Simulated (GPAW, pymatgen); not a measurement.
# Which functional gets the lattice constants of TiSi₂ right?

TiSi₂ (space group Fddd, No. 70); a = 4.800 Å, b = 8.268 Å and c = 8.552 Å, as measured (the cell is taken from the Crystallography Open Database). The cell and the atoms were relaxed at zero pressure with three functionals in GPAW.

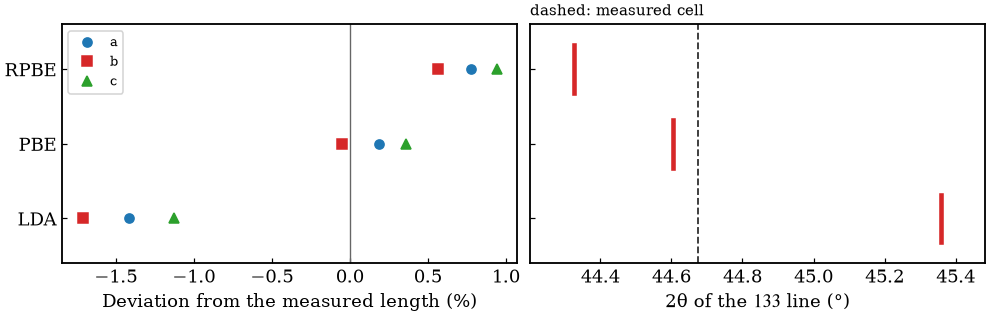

PBE comes closest to the measured volume (+0.5 %); LDA gives the smallest cell (−4.2 %) and RPBE the largest (+2.3 %). In a powder pattern that matters: with X-rays of 1.39222 Å the (133) line stands at 44.68° for the measured cell and between 44.33° and 45.36° for the computed ones. The computed cells leave out thermal expansion and zero-point motion, which usually make a real cell slightly larger; the temperature of the measurement isn't recorded.

| functional | a (Å) | b (Å) | c (Å) | volume (%) |
| --- | --- | --- | --- | --- |
| measured | 4.800 | 8.268 | 8.552 |  |
| LDA | 4.732 | 8.126 | 8.456 | −4.2 |
| PBE | 4.809 | 8.264 | 8.583 | +0.5 |
| RPBE | 4.838 | 8.315 | 8.633 | +2.3 |

Run times and hardware (TiSi2), on shared hosts:

| program | run | level | atoms | k-mesh | cutoff | hardware | wall time |
| --- | --- | --- | --- | --- | --- | --- | --- |
| pymatgen | X-ray powder pattern | – | – | – | – | 8 threads of Arm Neoverse V1 | 3.1 s |
| GPAW | relaxation | LDA | 6 | 9×9×9 | 700 eV | 8 MPI ranks of Arm Neoverse V1 | 6.7 min |
| GPAW | relaxation | PBE | 6 | 9×9×9 | 700 eV | 8 MPI ranks of Arm Neoverse V1 | 4.6 min |
| GPAW | relaxation | RPBE | 6 | 9×9×9 | 700 eV | 8 MPI ranks of Arm Neoverse V1 | 6.7 min |
